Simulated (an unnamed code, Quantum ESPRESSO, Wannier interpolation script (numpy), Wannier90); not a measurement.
## Berry curvature and Hall response of MnPd

Wanted: a Wannier model of MnPd with spin–orbit coupling, checked against the run, and its Hall response.

Calculated with the unnamed code; PBE, plane waves, spinors with spin–orbit coupling; Wannier interpolation.

### Step 1. The structure

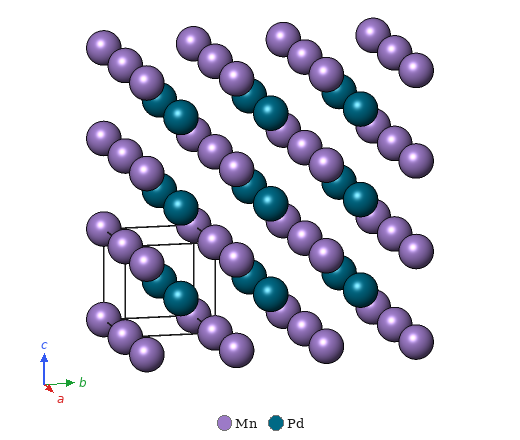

The cell as given, slightly off an axis (manganese light purple, palladium blue). 2×3×3 cells are drawn. Some periodic images of atoms are drawn too.

As a file:

```cif
data_structure
_symmetry_space_group_name_H-M 'P 1'
_symmetry_Int_Tables_number 1
_cell_length_a 3.1101
_cell_length_b 3.1101
_cell_length_c 3.1101
_cell_angle_alpha 90.000
_cell_angle_beta 90.000
_cell_angle_gamma 90.000
_cell_volume 30.08
loop_
_atom_site_label
_atom_site_type_symbol
_atom_site_fract_x
_atom_site_fract_y
_atom_site_fract_z
_atom_site_occupancy
Mn1 Mn 0.00000 0.00000 0.00000 1
Pd2 Pd 0.50000 0.50000 0.50000 1
```

The cell is taken from the Materials Project. The cell comes from a database of computed structures and need not be a phase that has been made.

### Step 2. The state with spin–orbit coupling

Without spin–orbit coupling the anomalous Hall conductivity of a collinear magnet vanishes, so the run uses two-component states. It also sets the energy scale for the windows of the Wannier step. With the coupling on, the direction of the moments lowers the symmetry and decides which components may be finite. A path through the zone is solved too, as a test for the model.

Starting order: parallel moments, majority spin along (0.00, 0.00, 1.00).

Input file input.yaml:

```yaml
crystal:
  lattice:
    - [3.11012508, 0.0, 0.0]
    - [0.0, 3.11012508, 0.0]
    - [0.0, 0.0, 3.11012508]
  atoms:
    - { symbol: Mn, position: [0.0, 0.0, 0.0], spin: 3.5, spin_axis: [0.0, 0.0, 1.0] }
    - { symbol: Pd, position: [0.5, 0.5, 0.5] }
kpoints:
  mp_grid: { grid: [7, 7, 7] }
  band_path:
    path:
      - [0.0, 0.0, 0.0]
      - [0.0, 0.5, 0.0]
      - [0.5, 0.5, 0.0]
      - [0.0, 0.0, 0.0]
      - [0.5, 0.5, 0.5]
      - [0.0, 0.5, 0.0]
    npoints: 15
scf:
  occupations: { method: fermi_dirac, width: 0.05 }
  n_extra_bands: 21
  max_iter: 120
hamiltonian:
  xc: pbe
  pseudopotentials: { kind: nc_fr }
magnetization:
  noncollinear: true
  spin_orbit: true
basis:
  ecutwfc: 1040.0
output:
  write_bands: true
  eigenvalues: true
checkpoint:
  write: ck
accuracy: high
```

Run with:

```
> dft run input.yaml --threads 2 --pin off --max-ram 6144MiB --backend cpu --events-out ev --progress --plain --runs-dir out
```

Numbers of over 12 decimals in the logs are rounded to 6 here.

Log:

```text
Warning: basis.ecutwfc = 1040 eV is below the records' recommended 1306.14654 eV, and the density's cutoff is lower with it unless basis.ecutrho_ratio is high enough to keep the records' density cutoff: compare with a run at a higher cutoff
scf.n_extra_bands = 21 over 33 filled bands (N_el = 33.0): the run solves 54 bands
Engine: dft, aarch64-unknown-linux-gnu
Pseudopotentials: kind: nc_fr
Pseudopotential: Mn, nc_fr, valence charge 15, recommended cutoff 1306.14654 eV (normal), Mn.nc_fr.paw (PseudoDojo's, or run here from an input of PseudoDojo's: the run reads no file of this project's for it)
Pseudopotential: Pd, nc_fr, valence charge 18, recommended cutoff 1115.666836 eV (normal), Pd.nc_fr.paw (PseudoDojo's, or run here from an input of PseudoDojo's: the run reads no file of this project's for it)
Functional definition: PBE
  parameter kappa = 0.804
  parameter beta = 0.066725
  exchange = pbe_x(kappa = kappa, mu = beta*pi^2/3)
  correlation = pbe_c(beta = beta)
Crystal: 2 atoms, lattice volume = 30.084 Å³
Basis set: ecut = 1040 eV, 2301 PW (Γ)
Bands: 54, of which v1, the nominal top of the filled ones, is band 33 counted from 1 (32 counted from 0)
Symmetry: 8 space group operations + 8 with time reversal
Magnetic group: BNS 123.345 (UNI 1005), of the structure as read, at distance tolerance 3.1e-5 Å
k-points: 40 of 343 (time reversal used)
Projection manifold: j_resolved (fully-relativistic pseudo-atomic orbitals)
Non-local potential: Mn, projectors of the file, l = 0: 2, l = 1: 4, l = 2: 4
Non-local potential: Pd, projectors of the file, l = 0: 2, l = 1: 4, l = 2: 4
Initial density: superposition of atomic densities (chi_scale 0.1, normalization cell)
Starting moments: Σ|m| = 3.5 μB on 1 of 2 sites
Initial wavefunctions: pseudopotential atomic-orbital guess
Functional: x = pbe(κ = 0.804, μ = 0.219515), c = pbe(β = 0.066725)
SCF iter   1: F=—  HF=-6656.529753 eV  |F-HF|=—  |Δ(HF+E_count)|=         —  Δρ=4.86e-1  dr2=1.05e2  dr2_m=3.80e0  ethr=3.10e-3  |M|=1.98e0 ∫|m|=1.99e0 μB  |m|>n=0.0e0 m-floor=0.0e0 τ_xc=0.0e0 mc-row=0.0e0  β_m=0.30  ⟨swp⟩=10.8  Hψ=14313  notcnv=0  defer=162
preconditioner: auto → none  [metal: Δε(μ)=0.028 eV  Ē_g=12.516 eV  σ=0.050 eV  W_gap=0.14  n_scr=6 (ndim 8)  ℏωp=27.9 eV  f_vac=0.000  D(μ)=5.10/eV (n_scr^D=80)  sad-step TF]
SCF iter   2: F=—  HF=-6652.126854 eV  |F-HF|=—  |Δ(HF+E_count)|=    4.40e0  Δρ=2.53e-1  dr2=1.76e1  dr2_m=6.87e-1  ethr=3.10e-3  |M|=3.28e0 ∫|m|=3.29e0 μB  |m|>n=0.0e0 m-floor=0.0e0 τ_xc=2.0e-3 mc-row=0.0e0  β_m=1.00  ⟨swp⟩=4.4  Hψ=4849  notcnv=0  defer=427
SCF iter   3: F=—  HF=-6650.179340 eV  |F-HF|=—  |Δ(HF+E_count)|=    1.95e0  Δρ=1.21e-1  dr2=1.21e0  dr2_m=1.00e0  ethr=3.10e-3  |M|=4.19e0 ∫|m|=4.21e0 μB  |m|>n=0.0e0 m-floor=0.0e0 τ_xc=1.7e-3 mc-row=0.0e0  β_m=1.00  ⟨swp⟩=3.0  Hψ=4419  notcnv=0  defer=458
SCF iter   4: F=—  HF=-6650.333348 eV  |F-HF|=—  |Δ(HF+E_count)|=   1.54e-1  Δρ=3.92e-2  dr2=1.45e-1  dr2_m=1.06e-1  ethr=3.10e-3  |M|=4.49e0 ∫|m|=4.54e0 μB  |m|>n=0.0e0 m-floor=0.0e0 τ_xc=2.2e-3 mc-row=0.0e0  β_m=1.00  ⟨swp⟩=2.1  Hψ=2907  notcnv=0  defer=442
SCF iter   5: F=—  HF=-6650.345785 eV  |F-HF|=—  |Δ(HF+E_count)|=   1.24e-2  Δρ=9.11e-3  dr2=9.86e-3  dr2_m=5.73e-3  ethr=4.39e-4  |M|=4.53e0 ∫|m|=4.58e0 μB  |m|>n=0.0e0 m-floor=0.0e0 τ_xc=2.4e-3 mc-row=0.0e0  β_m=0.30  ⟨swp⟩=3.0  Hψ=3205  notcnv=0  defer=442
Mixer restart at iter 5: flushing history
spin-set hold released at iteration 5 (site moments contracting): the magnetisation degrees of freedom join the quasi-Newton model from the next iteration; the mixer history was flushed
SCF iter   6: F=—  HF=-6650.346040 eV  |F-HF|=—  |Δ(HF+E_count)|=   2.55e-4  Δρ=6.82e-3  dr2=4.39e-3  dr2_m=3.21e-3  ethr=2.99e-5  |M|=4.53e0 ∫|m|=4.59e0 μB  |m|>n=0.0e0 m-floor=0.0e0 τ_xc=2.3e-3 mc-row=0.0e0  β_m=0.40  ⟨swp⟩=2.2  Hψ=3486  notcnv=0  defer=440
SCF iter   7: F=—  HF=-6650.347293 eV  |F-HF|=—  |Δ(HF+E_count)|=   1.25e-3  Δρ=5.39e-3  dr2=6.49e-3  dr2_m=2.00e-3  ethr=1.33e-5  |M|=4.53e0 ∫|m|=4.59e0 μB  |m|>n=0.0e0 m-floor=0.0e0 τ_xc=2.2e-3 mc-row=0.0e0  β_m=0.43  ⟨swp⟩=2.1  Hψ=2379  notcnv=0  defer=440
SCF iter   8: F=—  HF=-6650.347373 eV  |F-HF|=—  |Δ(HF+E_count)|=   8.00e-5  Δρ=1.27e-3  dr2=4.37e-4  dr2_m=1.04e-4  ethr=1.33e-5  |M|=4.53e0 ∫|m|=4.59e0 μB  |m|>n=0.0e0 m-floor=0.0e0 τ_xc=2.2e-3 mc-row=0.0e0  β_m=0.40  ⟨swp⟩=2.4  Hψ=2718  notcnv=0  defer=440
SCF iter   9: F=—  HF=-6650.347374 eV  |F-HF|=—  |Δ(HF+E_count)|=   8.28e-7  Δρ=5.23e-4  dr2=1.10e-5  dr2_m=1.89e-5  ethr=1.33e-6  |M|=4.53e0 ∫|m|=4.59e0 μB  |m|>n=0.0e0 m-floor=0.0e0 τ_xc=2.2e-3 mc-row=0.0e0  β_m=0.70  ⟨swp⟩=2.0  Hψ=2485  notcnv=0  defer=440
SCF iter  10: F=—  HF=-6650.347554 eV  |F-HF|=—  |Δ(HF+E_count)|=   1.80e-4  Δρ=8.90e-5  dr2=7.61e-7  dr2_m=4.19e-7  ethr=3.34e-8  |M|=4.53e0 ∫|m|=4.60e0 μB  |m|>n=0.0e0 m-floor=0.0e0 τ_xc=2.3e-3 mc-row=0.0e0  β_m=0.74  ⟨swp⟩=2.5  Hψ=3259  notcnv=0  defer=440
SCF iter  11: F=—  HF=-6650.347554 eV  |F-HF|=—  |Δ(HF+E_count)|=   4.45e-8  Δρ=4.30e-5  dr2=8.15e-8  dr2_m=1.30e-7  ethr=3.03e-10  |M|=4.53e0 ∫|m|=4.60e0 μB  |m|>n=0.0e0 m-floor=0.0e0 τ_xc=2.3e-3 mc-row=0.0e0  β_m=0.87  ⟨swp⟩=14.4  Hψ=13215  notcnv=0
iter 12 met the thresholds in force, and the SCF goes on: an eigenvalue changes by 0.54 meV, over its tolerance of 0.50 meV (output.eigenvalues, Limitations)
SCF iter  12: F=-6650.347554 eV  HF=-6650.347554 eV  |F-HF|=8.48e-9  |Δ(HF+E_count)|=   6.07e-8  Δρ=1.23e-5  dr2=1.63e-8  dr2_m=1.10e-8  ethr=2.47e-10  |M|=4.53e0 ∫|m|=4.60e0 μB  |m|>n=0.0e0 m-floor=0.0e0 τ_xc=2.4e-3 mc-row=0.0e0  β_m=0.89  ⟨swp⟩=2.0  Hψ=3641  notcnv=0
SCF iter  13: F=-6650.347554 eV  HF=-6650.347554 eV  |F-HF|=4.07e-10  |Δ(HF+E_count)|=   2.08e-9  Δρ=1.63e-6  dr2=5.69e-10  dr2_m=2.42e-10  ethr=4.95e-11  |M|=4.53e0 ∫|m|=4.60e0 μB  |m|>n=0.0e0 m-floor=0.0e0 τ_xc=2.4e-3 mc-row=0.0e0  ⟨swp⟩=1.4  Hψ=4757  notcnv=0
SCF 1 converged in 13 iterations: F = -6650.347554 eV  dr2 = 5.69e-10
NSCF: frozen V_eff on 76 k-points
SCF converged after 13 iterations
an eigenvalue changed by more than its tolerance at an iteration that met the thresholds in force, so the SCF went on 1 time: the last check found none over its tolerance
Magnetization: |M| = 4.5306 μB,  M = (+0.0000, -0.0000, +4.5306) μB
Absolute magnetization: 4.5960 μB (∫|m|)
  site 0: m = (-0.0000, +0.0000, +3.9908) μB, |m| = 3.9908 μB  (R = 1.11 Å)
  site 1: m = (-0.0000, -0.0000, +0.3951) μB, |m| = 0.3951 μB  (R = 1.11 Å)
Free energy (F): -6650.347554 eV
Harris-Foulkes:  -6650.347554 eV  (|F-HF|=4.07e-10)
Internal energy: -6650.333455 eV  (E = F + TS)
E sigma→0 (E₀):  -6650.340504 eV
Entropy (-TS):   -0.014099 eV (-7.049 meV/atom)
Fermi energy:    17.468985 eV
--- Per-component energies (eV) ---
  E_band       = -399.545602
  E_kinetic    = 2556.681383
  E_local      = -4843.598666  (includes V_loc(G=0)·N_el)
  E_nonlocal   = -163.965606
  E_hartree    = 1484.929535
  E_xc         = -1075.934046
  E_vxc        = -918.522281  (∫ρ·V_xc dr)
  E_ewald      = -4608.446054
  E_smearing   = -0.014099  (= −TS)
  E_closure    = -0.000000  (closes the sum)
  Σ components = -6650.347554   (vs F -6650.347554, Δ=0.00e0)
--- Band table (eV; the first three rows and the last of 40) ---
  k-point 0: bands = [... 29 lower, 15.4709, 16.3594, 16.4306, 16.4939, 18.6703, 18.6705, 19.7279, 19.7641, ... 17 higher]
  k-point 1: bands = [... 29 lower, 15.5330, 16.0309, 16.1631, 16.3006, 18.4898, 18.7066, 19.3710, 19.4475, ... 17 higher]
  k-point 2: bands = [... 29 lower, 15.3562, 15.4855, 15.7219, 15.9458, 18.0476, 18.5583, 18.7625, 18.8418, ... 17 higher]
  k-point 39: bands = [... 29 lower, 15.6874, 15.7033, 16.3081, 17.0812, 17.1167, 19.9269, 19.9283, 21.6221, ... 17 higher]
```

The job ended after 78 s (2 threads of Arm Neoverse V1, shared host; peak memory 0.71 GiB).

This step gave:

```
Fermi energy  : 17.47 eV
magnetization : 4.531 μB
```

Spin moment about the atom, smooth weight 0.5 Å wide by atom:

```csv
atom,x (μB),y (μB),z (μB),size
Mn1,0.00,0.00,3.74,3.74
Pd2,0.00,0.00,0.42,0.42
```

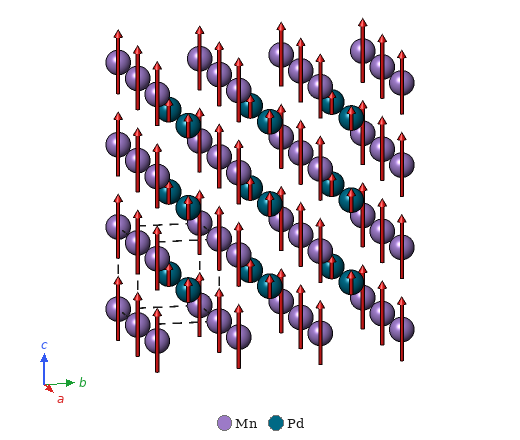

Spin moment about the atom, smooth weight 0.5 Å wide as arrows, the longest 3.74 μB. Each arrow also spans its atom, so small moments look longer than they are. 2×3×3 cells are drawn. Some periodic images of atoms are drawn too.

The run ends ferromagnetic, in the typed pattern.

The cutoff lies under the one recommended for these potentials, to save time; total energies need not be converged at it.

### Step 3. Wannier functions

Hall sums need up to millions of k-points, far too many to solve directly. Wannier functions carry the Hamiltonian from a coarse mesh to any point. States in the frozen window are kept exactly on the mesh, and the wide outer window gives the s and p orbitals states to project on.

Trial orbitals: Mn 4s, Mn 4p, Mn 3d, Pd 5s, Pd 5p and Pd 4d (36 spinor functions). The windows are counted from the Fermi energy of the run before: outer to 40.8 eV above it, frozen to 3.0 eV.

input.yaml, the sections that differ from step 2:

```yaml
kpoints:
  mp_grid: { grid: [7, 7, 7] }
checkpoint:
  read: ck
  post_process_only: true
output:
  wannier:
    kmesh: [5, 5, 5]
    projections:
      - { species: Mn, l: s, shell: 4 }
      - { species: Mn, l: p, shell: 4 }
      - { species: Mn, l: d, shell: 3 }
      - { species: Pd, l: s, shell: 5 }
      - { species: Pd, l: p, shell: 5 }
      - { species: Pd, l: d, shell: 4 }
    seedname: w
    disentanglement:
      window: [9.13, 58.3]
      frozen_window: [9.13, 20.47]
      conv_tol: 1.0e-07
      mix: 1.0
    minimise: true
    conv_tol: 1.0e-05
    max_iter: 1500
    write_tb: true
    ahc: { kmesh: [15, 15, 15], sigma_tolerance_s_per_cm: 10.0 }
# crystal, scf, hamiltonian, magnetization, basis, accuracy: as in step 2
```

Log:

```text
[...]
Mn: the file doesn't list 4p, so it is added from the neutral free atom
Pd: the file doesn't list 5s, so it is added from the neutral free atom
Pd: the file doesn't list 5p, so it is added from the neutral free atom
[...]
Crystal: 2 atoms, lattice volume = 30.084 Å³
Basis set: ecut = 1040 eV, 2301 PW (Γ)
Bands: 54, of which v1, the nominal top of the filled ones, is band 33 counted from 1 (32 counted from 0)
Symmetry: 8 space group operations + 8 with time reversal
[...]
k-points: 40 of 343 (time reversal used)
Projection manifold: j_resolved (fully-relativistic pseudo-atomic orbitals)
[...]
Stability of the state it starts from, as read at its close in the noncollinear treatment: not read negative (Ritz values of 1 − χ₀K, real part plus size of imaginary part, from 0.69 to 0.91, by the mixing steps under the symmetry group of the SCF that read it, where an eigenvalue check first deferred convergence)
Starting moments: Σ|m| = 3.5 μB on 1 of 2 sites; this step starts from the density that it was given
[...]
NSCF: frozen V_eff on 40 k-points
SCF 1: post-processed at a frozen density
[...]
WARN: eigensolver did not converge (k=0): 4 band(s) unlocked after 20 sweeps at ethr=2.49e-12 eV (storage-precision floor; scheduled 1.00e-12 eV) (lowest unlocked band 50, counted from 0; max residual 9.00e-5 eV among the unlocked bands, 9.00e-5 eV over every band; other slots of this pass that fall short are told together in one closing line; warning suppressed until the next SCF loop or pass starts)
WARN: eigensolver did not converge in 12 slots of this pass, the one above among them; of largest residual over every band (k=20): 2 band(s) unlocked (lowest unlocked band 52, counted from 0; max residual 7.81e-2 eV among the unlocked bands, 7.81e-2 eV over every band); of lowest unlocked band (k=0): band 50
the Wannier pass solved 21 of the 125 points of its mesh, and has the states at the others by symmetry: states obtained by the crystal's operations at points that were solved too leave a residual of 1.00e-12 eV (read by the count's bands and the next), within 8.33e-6 eV
[...]
post-processed at a frozen density (a non-self-consistent diagonalisation pass)
Frozen density: held to its close (this run's Kohn–Sham map moves it by 1.019 times the closing residual that it is held to, a close tighter than 2.5e-8 e/Å³ being held as that figure; up to 4 times is held)
Magnetization: |M| = 4.5306 μB,  M = (+0.0000, -0.0000, +4.5306) μB
Absolute magnetization: 4.5960 μB (∫|m|)
  site 0: m = (-0.0000, -0.0000, +3.9908) μB, |m| = 3.9908 μB  (R = 1.11 Å)
  site 1: m = (+0.0000, -0.0000, +0.3951) μB, |m| = 0.3951 μB  (R = 1.11 Å)
Free energy (F): -6650.347554 eV
[...]
Internal energy: -6650.333455 eV  (E = F + TS)
E sigma→0 (E₀):  -6650.340504 eV
Entropy (-TS):   -0.014099 eV (-7.049 meV/atom)
Fermi energy:    17.468985 eV
[...]
--- Band table (eV; the first three rows and the last of 40) ---
  k-point 0: bands = [... 29 lower, 15.4709, 16.3594, 16.4306, 16.4939, 18.6703, 18.6705, 19.7279, 19.7641, ... 17 higher]
  k-point 1: bands = [... 29 lower, 15.5330, 16.0309, 16.1631, 16.3006, 18.4898, 18.7066, 19.3710, 19.4475, ... 17 higher]
  k-point 2: bands = [... 29 lower, 15.3562, 15.4855, 15.7219, 15.9458, 18.0476, 18.5583, 18.7625, 18.8418, ... 17 higher]
  k-point 39: bands = [... 29 lower, 15.6874, 15.7033, 16.3081, 17.0812, 17.1167, 19.9269, 19.9283, 21.6221, ... 17 higher]
Wannier search: line search 1 of at most 1500: gauge-dependent spread (as the search counts it) 16.1234328 Å², largest recent change 8.0e0 Å² and fall left 1.0e-1 Å² against conv_tol 1.0e-5 Å², 0 stops escaped
```

The job ended after 4.4 min (2 threads; peak memory 1.7 GiB).

This step gave:

* gauge-invariant spread: 25.06 Å²
* total spread: 30.77 Å²
* line searches of the spread: 36
* subspace iterations: 42
* mean miss of frozen states between mesh points: 0.002802 eV

w.ahc.toml

```text
mesh = [15, 15, 15]
sigma_tolerance_s_per_cm = 10.0
# the errors of sigma are of its sum over the zone: they say nothing of the Wannier model that is summed
dis_n_iter = 42
dis_converged = true
minimise_n_iter = 36
minimise_converged = true
minimise_end = "settled"
b_vectors_match_mmn = true
fermi_source = "both-meshes"

[[fermi]]
fermi_ev = 17.4866
sigma_source = "wannier-interpolation"
sigma_s_per_cm = [-0.2923, 1.3981, -66.6953]

[fermi.scan]
fermi_ev = 17.4866
bz_sum = "stratified"
sigma_s_per_cm = [-0.2923, 1.3981, -66.6953]
sigma_error_s_per_cm = [4.1552, 8.8380, 5.6348]
stratified_sigma_s_per_cm = [-0.2923, 1.3981, -66.6953]
stratified_standard_error_s_per_cm = [4.1552, 8.8380, 5.6348]
near_crossing_error_s_per_cm = 9.8001
filled_states_min_max = [16, 19]
cells_refined = 667

[fermi.scan.terms_ang2]
omega_bar = [0.0000, 0.0000, -0.0001]
d_a = [0.0006, 0.0015, 0.0040]
d_d = [-0.0003, -0.0033, 0.0785]
```

The run warns that some states missed the solver's threshold; the test on the path below shows whether that reached the model.

(Continued in part 2 of 3.)

[Logs and program files are shortened in this print: banners, set-up blocks, solver, clock and traceback lines can be left out without a mark of their own.]

[Logs are printed without paths, hosts, clocks, repeated set-up lines and the standing remarks that a program may print on its own settings, such as how far it seeks lower states.]

[Hosts, paths, dates, database ids (printed as entryN), source tags and the programs' standing remarks are cut or masked in the printed files.]

[Where a cell is said to come from a database of computed structures, the database is the Materials Project.]

[Lattice constants of own cells that a recipe calls measured were typed without a cited source.]

[This study's Quantum ESPRESSO runs used version 7.5.]
